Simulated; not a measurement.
**Single-point calculation of LuCrO$_{4}$ (part 1 of 2)**

LuCrO$_{4}$ (disordered cell, 18 atoms in the cell), computed with DFT, PBE, plane waves, PAW, spin-polarised.

The structure derives from a Materials Project entry. Figures and captions count atoms from 1; the log counts them from 0 in places.

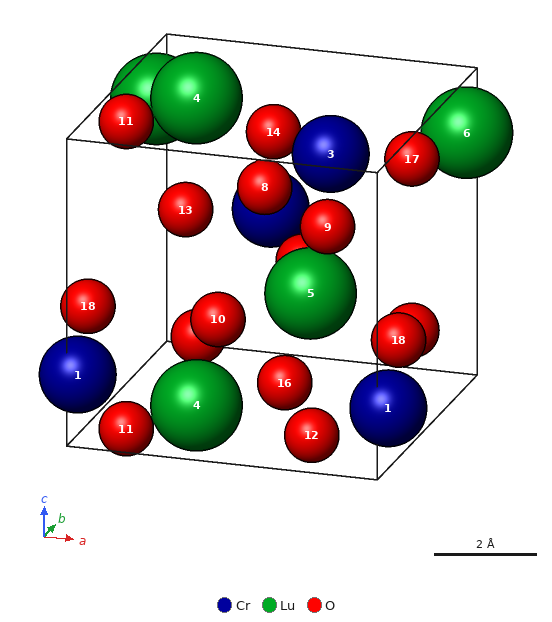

Fig. 1: The structure (spheres-only view of the cell of the calculation, seen at an oblique angle; atoms are numbered from 1 in the order of the input). An atom can appear more than once, as a periodic image.

Input
```yaml
crystal:
  lattice:
    - [6.4067548883, 0.0, 0.0]
    - [0.0, 6.4067548883, 0.0]
    - [0.0, 0.0, 6.4067548883]
  atoms:
    - { symbol: Cr, position: [0.0122887098, 0.0730293814, 0.2094059531], spin: 0.76 }
    - { symbol: Cr, position: [0.3616077482, 0.9181280438, 0.4990375487], spin: 0.13 }
    - { symbol: Cr, position: [0.7095441605, 0.4372105562, 0.8798426683], spin: 1.52 }
    - { symbol: Lu, position: [0.2460191445, 0.5349336405, -0.0227889338] }
    - { symbol: Lu, position: [0.6565098278, 0.4006261422, 0.432668283] }
    - { symbol: Lu, position: [0.9794299105, 0.9607023382, 0.7998840852] }
    - { symbol: O, position: [0.1539353921, 0.8394722606, 0.0878962419] }
    - { symbol: O, position: [0.4790624838, 0.4928966879, 0.7267536796] }
    - { symbol: O, position: [0.769422958, 0.2189618838, 0.7243371931] }
    - { symbol: O, position: [0.4403285462, 0.146043886, 0.4107267738] }
    - { symbol: O, position: [0.1210635565, 0.2208122182, 0.9946379915] }
    - { symbol: O, position: [0.7854305723, 0.0122924297, 0.117493768] }
    - { symbol: O, position: [0.0875590917, 0.9182124606, 0.4660802021] }
    - { symbol: O, position: [0.37199649, 0.9142780512, 0.7522807805] }
    - { symbol: O, position: [0.5227965619, 0.741463525, 0.4065779047] }
    - { symbol: O, position: [0.5553571049, 0.4561108344, 0.1119709688] }
    - { symbol: O, position: [0.9135723292, 0.61574439, 0.8251100261] }
    - { symbol: O, position: [0.9685670987, 0.3112189813, 0.3454610596] }
basis:
  ecutwfc: 420
kpoints:
  mp_grid: { grid: [2, 2, 2] }
hamiltonian:
  xc: pbe
scf:
  occupations: { method: gaussian, width: 0.05 }
  lower_state_search: "off"
  mixing: { algorithm: anderson, beta: 0.7, preconditioner: local_kerker }
output:
  forces: true
  eigenvalues: true
  stress: true
magnetization:
  spin_polarized: true
```

Run as:
```bash
dft run input.yaml --threads 8 --pin off --max-ram 14336MiB --backend cpu --events-out ev --progress --plain --runs-dir out
```

Output
```
Engine: dft, aarch64-unknown-linux-gnu
Pseudopotentials: kind: paw
Pseudopotential: Cr, paw, valence charge 14, recommended cutoff 420 eV (normal), Cr.paw
Pseudopotential: Lu, paw, valence charge 25, recommended cutoff 420 eV (normal), Lu.paw
Pseudopotential: O, paw, valence charge 6, recommended cutoff 420 eV (normal), O.paw
Functional definition: PBE
  parameter kappa = 0.804
  parameter beta = 0.06672455060314922
  exchange = pbe_x(kappa = kappa, mu = beta*pi^2/3)
  correlation = pbe_c(beta = beta)
Crystal: 18 atoms, lattice volume = 262.975 Å³
Basis set: ecut = 420 eV, 5137 PW (Γ), exchange–correlation on 90×90×90 points (8 copies of the dense FFT grid, shifted against one another)
Bands: 115, of which v1, the nominal top of the filled ones, is band 95 counted from 1 (94 counted from 0)
Symmetry: 1 space group operations
Space group: P1 (ITA 1), of the structure as read, at distance tolerance 6.4e-5 Å
Magnetic group: BNS 1.1 (UNI 1), of the structure as read, at distance tolerance 6.4e-5 Å
k-points: 8
Non-local potential: Cr, projectors of the file, l = 0: 3, l = 1: 2, l = 2: 3, l = 3: 1
Non-local potential: Lu, projectors of the file, l = 0: 3, l = 1: 2, l = 2: 2, l = 3: 3
Non-local potential: O, projectors of the file, l = 0: 2, l = 1: 2, l = 2: 1
PAW form: soft (Blöchl's): semilocal exchange-correlation on the pseudo side does not see the compensation charge
PAW one-centre angular grid: Cr, 590 points (default); XC on 64 Gauss nodes
PAW one-centre angular grid: Lu, 590 points (default); XC on 64 Gauss nodes
PAW one-centre angular grid: O, 110 points (default); XC on 64 Gauss nodes
Initial density: superposition of atomic densities (chi_scale 0.1, normalization cell, long waves kept (reshape's long-wave potential 0.17 eV rms))
Starting moments: Σ|m| = 2.41 μB on 3 of 18 sites
Initial wavefunctions: pseudopotential atomic-orbital guess
Functional: x = pbe(κ = 0.804, μ = 0.2195149727645171), c = pbe(β = 0.06672455060314922)
spin=Collinear: local-Kerker preconditioning applied to the charge; magnetization (m = ρ↑ − ρ↓) channel mixes plain (no charge-response kernel on spin).
SCF iter   1: F=—  HF=-61169.431782 eV  |F-HF|=—  |Δ(HF+E_count)|=         —  Δρ=8.66e-2 (↑8.66e-2 ↓6.80e-2)  dr2=9.86e1  dr2_m=6.30e-1  M=1.969 μB ∫|m|=2.295 μB  β_m=0.70  ethr=3.10e-3  ⟨swp⟩=5.3  Hψ=7566  notcnv=0  defer=6
SCF iter   2: F=—  HF=-61186.024215 eV  |F-HF|=—  |Δ(HF+E_count)|=    1.66e1  Δρ=1.89e-1 (↑1.85e-1 ↓1.89e-1)  dr2=4.36e2  dr2_m=1.33e0  M=0.202 μB ∫|m|=1.229 μB  β_m=0.70  ethr=3.10e-3  ⟨swp⟩=6.4  Hψ=5591  notcnv=0  defer=217  κ⁻¹=1.0e0(r=1)
SCF iter   3: F=—  HF=-61158.668034 eV  |F-HF|=—  |Δ(HF+E_count)|=    2.74e1  Δρ=7.23e-2 (↑7.23e-2 ↓6.72e-2)  dr2=6.82e1  dr2_m=1.18e-1  M=1.000 μB ∫|m|=1.227 μB  β_m=0.70  ethr=3.10e-3  ⟨swp⟩=6.6  Hψ=5382  notcnv=0  defer=240  κ⁻¹=8.1e-2(r=2)
SCF iter   4: F=—  HF=-61156.334038 eV  |F-HF|=—  |Δ(HF+E_count)|=    2.33e0  Δρ=7.83e-2 (↑7.83e-2 ↓5.05e-2)  dr2=6.30e1  dr2_m=6.79e-1  M=0.132 μB ∫|m|=0.401 μB  β_m=0.70  ethr=3.10e-3  ⟨swp⟩=6.7  Hψ=4131  notcnv=0  defer=203  κ⁻¹=5.1e-2(r=3)
SCF iter   5: F=—  HF=-61153.009746 eV  |F-HF|=—  |Δ(HF+E_count)|=    3.32e0  Δρ=4.46e-2 (↑3.77e-2 ↓4.46e-2)  dr2=2.01e1  dr2_m=3.41e-1  M=1.020 μB ∫|m|=1.094 μB  β_m=0.70  ethr=3.10e-3  ⟨swp⟩=4.5  Hψ=3905  notcnv=0  defer=208  κ⁻¹=4.7e-2(r=4)
SCF iter   6: F=—  HF=-61152.134742 eV  |F-HF|=—  |Δ(HF+E_count)|=   8.75e-1  Δρ=3.18e-2 (↑3.18e-2 ↓2.15e-2)  dr2=9.40e0  dr2_m=4.01e-1  M=1.417 μB ∫|m|=1.581 μB  β_m=0.70  ethr=3.10e-3  ⟨swp⟩=4.3  Hψ=3902  notcnv=0  defer=186  κ⁻¹=9.9e-3(r=5)
SCF iter   7: F=—  HF=-61151.822237 eV  |F-HF|=—  |Δ(HF+E_count)|=   3.13e-1  Δρ=1.86e-2 (↑1.86e-2 ↓1.31e-2)  dr2=8.79e-1  dr2_m=4.62e-1  M=1.970 μB ∫|m|=2.062 μB  β_m=0.70  ethr=3.10e-3  ⟨swp⟩=5.2  Hψ=3267  notcnv=0  defer=178  κ⁻¹=9.6e-4(r=6)
SCF iter   8: F=—  HF=-61151.963904 eV  |F-HF|=—  |Δ(HF+E_count)|=   1.42e-1  Δρ=1.05e-2 (↑1.05e-2 ↓5.39e-3)  dr2=3.78e-1  dr2_m=1.15e-1  M=2.145 μB ∫|m|=2.266 μB  β_m=0.70  ethr=4.65e-4  ⟨swp⟩=4.0  Hψ=3777  notcnv=0  defer=185  κ⁻¹=2.1e-4(r=7)
SCF iter   9: F=—  HF=-61151.980485 eV  |F-HF|=—  |Δ(HF+E_count)|=   1.66e-2  Δρ=1.07e-2 (↑1.07e-2 ↓8.78e-3)  dr2=1.53e-1  dr2_m=2.01e-1  M=2.652 μB ∫|m|=2.804 μB  β_m=1.00  ethr=2.00e-4  ⟨swp⟩=5.7  Hψ=3898  notcnv=0  defer=185  κ⁻¹=6.1e-5(r=7)
SCF iter  10: F=—  HF=-61152.076962 eV  |F-HF|=—  |Δ(HF+E_count)|=   9.65e-2  Δρ=9.20e-3 (↑9.20e-3 ↓7.06e-3)  dr2=2.03e-1  dr2_m=1.33e-1  M=3.000 μB ∫|m|=3.230 μB  β_m=1.00  ethr=8.10e-5  ⟨swp⟩=3.4  Hψ=3923  notcnv=0  defer=206  κ⁻¹=1.6e-4(r=7)
SCF iter  11: F=—  HF=-61152.157207 eV  |F-HF|=—  |Δ(HF+E_count)|=   8.02e-2  Δρ=5.17e-3 (↑5.17e-3 ↓3.19e-3)  dr2=2.03e-1  dr2_m=1.44e-2  M=3.000 μB ∫|m|=3.336 μB  β_m=0.70  ethr=8.10e-5  ⟨swp⟩=2.7  Hψ=3211  notcnv=0  defer=209  κ⁻¹=4.9e-5(r=7)
SCF iter  12: F=—  HF=-61152.158397 eV  |F-HF|=—  |Δ(HF+E_count)|=   1.19e-3  Δρ=3.56e-3 (↑3.56e-3 ↓2.07e-3)  dr2=8.61e-2  dr2_m=7.87e-3  M=3.000 μB ∫|m|=3.383 μB  β_m=2.80  ethr=8.10e-5  ⟨swp⟩=2.9  Hψ=2779  notcnv=0  defer=218
Mixer restart at iter 12: flushing history
spin-set hold released at iteration 12 (site moments contracting): the magnetisation degrees of freedom join the quasi-Newton model from the next iteration; the mixer history was flushed
SCF iter  13: F=—  HF=-61152.180691 eV  |F-HF|=—  |Δ(HF+E_count)|=   2.23e-2  Δρ=1.10e-2 (↑1.10e-2 ↓3.55e-3)  dr2=6.38e-1  dr2_m=4.54e-2  M=3.000 μB ∫|m|=3.457 μB  β_m=2.80  ethr=4.55e-5  ⟨swp⟩=5.7  Hψ=4844  notcnv=0  defer=213  κ⁻¹=1.0e0(r=1)
SCF iter  14: F=—  HF=-61152.150498 eV  |F-HF|=—  |Δ(HF+E_count)|=   3.02e-2  Δρ=3.15e-3 (↑3.15e-3 ↓1.27e-3)  dr2=3.10e-2  dr2_m=8.22e-3  M=3.000 μB ∫|m|=3.464 μB  β_m=2.80  ethr=4.55e-5  ⟨swp⟩=4.6  Hψ=3570  notcnv=0  defer=217  κ⁻¹=8.2e-2(r=2)
SCF iter  15: F=—  HF=-61152.154012 eV  |F-HF|=—  |Δ(HF+E_count)|=   3.51e-3  Δρ=1.45e-3 (↑1.45e-3 ↓5.41e-4)  dr2=8.62e-3  dr2_m=1.26e-3  M=3.000 μB ∫|m|=3.457 μB  β_m=2.80  ethr=1.64e-5  ⟨swp⟩=2.4  Hψ=3302  notcnv=0  defer=211  κ⁻¹=2.3e-2(r=3)
SCF iter  16: F=—  HF=-61152.153787 eV  |F-HF|=—  |Δ(HF+E_count)|=   2.25e-4  Δρ=5.07e-4 (↑2.37e-4 ↓5.07e-4)  dr2=7.73e-4  dr2_m=2.52e-4  M=3.000 μB ∫|m|=3.465 μB  β_m=2.80  ethr=4.56e-6  ⟨swp⟩=2.1  Hψ=2924  notcnv=0  defer=211  κ⁻¹=6.3e-3(r=4)
SCF iter  17: F=—  HF=-61152.153914 eV  |F-HF|=—  |Δ(HF+E_count)|=   1.27e-4  Δρ=2.83e-4 (↑2.83e-4 ↓2.07e-4)  dr2=8.04e-4  dr2_m=2.36e-5  M=3.000 μB ∫|m|=3.479 μB  β_m=2.80  ethr=4.09e-7  ⟨swp⟩=2.1  Hψ=3093  notcnv=0  defer=211  κ⁻¹=1.0e-3(r=5)
SCF iter  18: F=—  HF=-61152.154025 eV  |F-HF|=—  |Δ(HF+E_count)|=   1.11e-4  Δρ=2.48e-4 (↑2.48e-4 ↓1.05e-4)  dr2=3.17e-4  dr2_m=3.38e-5  M=3.000 μB ∫|m|=3.487 μB  β_m=2.80  ethr=4.09e-7  ⟨swp⟩=2.0  Hψ=2093  notcnv=0  defer=211  κ⁻¹=2.7e-4(r=6)
SCF iter  19: F=—  HF=-61152.154047 eV  |F-HF|=—  |Δ(HF+E_count)|=   2.22e-5  Δρ=1.20e-4 (↑1.20e-4 ↓4.26e-5)  dr2=6.99e-5  dr2_m=8.90e-6  M=3.000 μB ∫|m|=3.487 μB  β_m=2.80  ethr=1.68e-7  ⟨swp⟩=2.0  Hψ=2295  notcnv=0  defer=211  κ⁻¹=7.3e-5(r=7)
SCF iter  20: F=—  HF=-61152.154302 eV  |F-HF|=—  |Δ(HF+E_count)|=   2.54e-4  Δρ=3.09e-5 (↑3.09e-5 ↓2.90e-5)  dr2=1.25e-6  dr2_m=1.76e-6  M=3.000 μB ∫|m|=3.488 μB  β_m=2.80  ethr=3.70e-8  ⟨swp⟩=2.0  Hψ=2720  notcnv=0  defer=211  κ⁻¹=2.4e-5(r=7)
SCF iter  21: F=—  HF=-61152.154303 eV  |F-HF|=—  |Δ(HF+E_count)|=   1.35e-6  Δρ=2.57e-5 (↑2.32e-5 ↓2.57e-5)  dr2=4.98e-7  dr2_m=1.31e-6  M=3.000 μB ∫|m|=3.490 μB  β_m=2.80  ethr=6.63e-10  ⟨swp⟩=3.0  Hψ=4193  notcnv=0  defer=211  κ⁻¹=1.6e-4(r=7)
SCF iter  22: F=—  HF=-61152.154305 eV  |F-HF|=—  |Δ(HF+E_count)|=   1.36e-6  Δρ=7.94e-6 (↑7.94e-6 ↓7.37e-6)  dr2=2.36e-7  dr2_m=9.66e-8  M=3.000 μB ∫|m|=3.490 μB  β_m=2.80  ethr=2.63e-10  ⟨swp⟩=2.2  Hψ=3129  notcnv=0  defer=211  κ⁻¹=7.7e-5(r=7)
SCF iter  23: F=—  HF=-61152.154305 eV  |F-HF|=—  |Δ(HF+E_count)|=   2.53e-7  Δρ=4.85e-6 (↑4.37e-6 ↓4.85e-6)  dr2=9.28e-8  dr2_m=3.44e-8  M=3.000 μB ∫|m|=3.490 μB  β_m=2.80  ethr=5.29e-11  ⟨swp⟩=15.6  Hψ=14449  notcnv=0  κ⁻¹=1.4e-4(r=7)
SCF iter  24: F=-61152.154305 eV  HF=-61152.154305 eV  |F-HF|=3.30e-9  |Δ(HF+E_count)|=   8.73e-8  Δρ=2.45e-6 (↑2.36e-6 ↓2.45e-6)  dr2=1.30e-8  dr2_m=1.14e-8  M=3.000 μB ∫|m|=3.491 μB  ethr=4.91e-11  ⟨swp⟩=5.0  Hψ=7116  notcnv=0
SCF 1 converged in 24 iterations: F = -61152.154305 eV  dr2 = 1.30e-8
  greatest PAW one-centre occupation: 1.000 electrons in one spin orbital (limit 2), on the Cr atom at site 1 (counted from 0), in its partial waves of l = 0
```

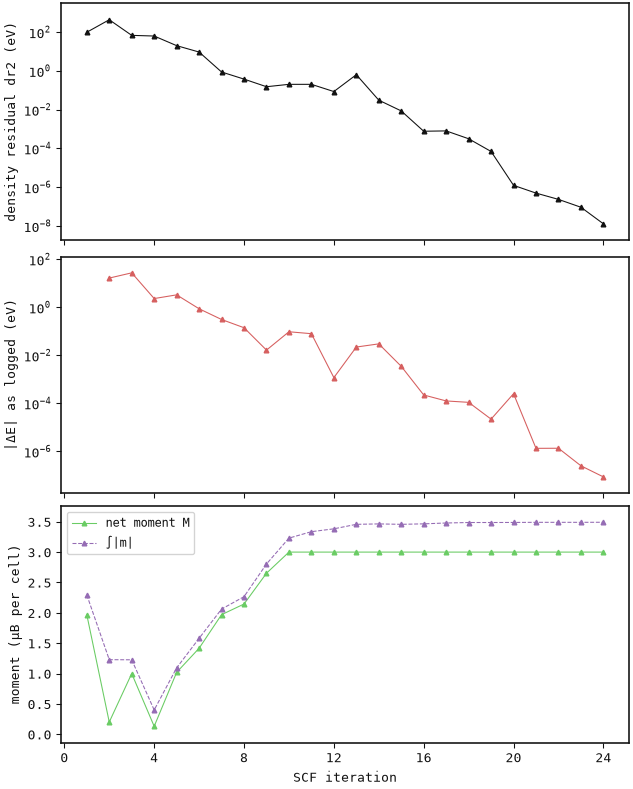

Fig. 2: Convergence of the self-consistent field: density residual dr2, size of the energy change and magnetic moment against the SCF iteration. The residual falls unevenly and jumps up by a factor of two or more 2 times on the way down. The net moment goes from 2.0 to 3.0 μB per cell, with excursions between 0.1 and 3.0 on the way.

```
this state was not tested for a lower state beside it, because the mixer in use, unlike msr1, does not test its closes by its own steps (another_mixer; see scf.mixing.algorithm and scf.lower_state_search)
SCF converged after 24 iterations
Magnetization: 3.0000 μB (96.0000 up, 93.0000 down)
Absolute magnetization: 3.5091 μB (∫|ρ↑−ρ↓|, with the PAW one-centre terms)
Spin contamination: 0.0371 ħ² per cell (⟨S²⟩ above its minimum at these occupations)
Per-site moments (μB) at R_I (Å): [(0.6702097947202594, 0.6664929219930653), (0.13856700551566734, 0.6699079471543721), (1.368850678242898, 0.725683861070429), (0.009035462065649034, 0.8902479925746815), (0.008841622822378263, 0.8845556529038255), (0.006111656795656323, 0.9020703196449131), (-0.0022302639386963274, 0.7900884785984121), (0.029881846174294752, 0.7458980152171939), (-0.008862754072377486, 0.725683861070429), (0.00022606837376824019, 0.678642579001465), (-0.0027489125774090794, 0.7465439410601544), (-0.05534526498805716, 0.6664929219930653), (-0.008683686217395866, 0.7294706104606555), (-0.0019192713348713027, 0.6699079471543721), (-0.008386547244479424, 0.6776104907156844), (0.009944027250103925, 0.7381582775037953), (-0.008318502688234414, 0.7309465859356594), (0.06443536119242174, 0.7340900292689729)]
Free energy (F): -61152.154305 eV
Harris-Foulkes:  -61152.154305 eV  (|F-HF|=3.30e-9)
Internal energy: -61152.154024 eV  (E = F + TS)
E sigma→0 (E₀):  -61152.154165 eV
Entropy (-TS):   -0.000281 eV (-0.016 meV/atom)
Fermi energy:    8.204281 eV
```

Cost: the run behind this (18 atoms in its input) took 10 s (wall time) on 8 threads of Arm Neoverse V2, with a peak memory of 1.4 GiB. The host was shared, so the time is rough. The program was a development build.
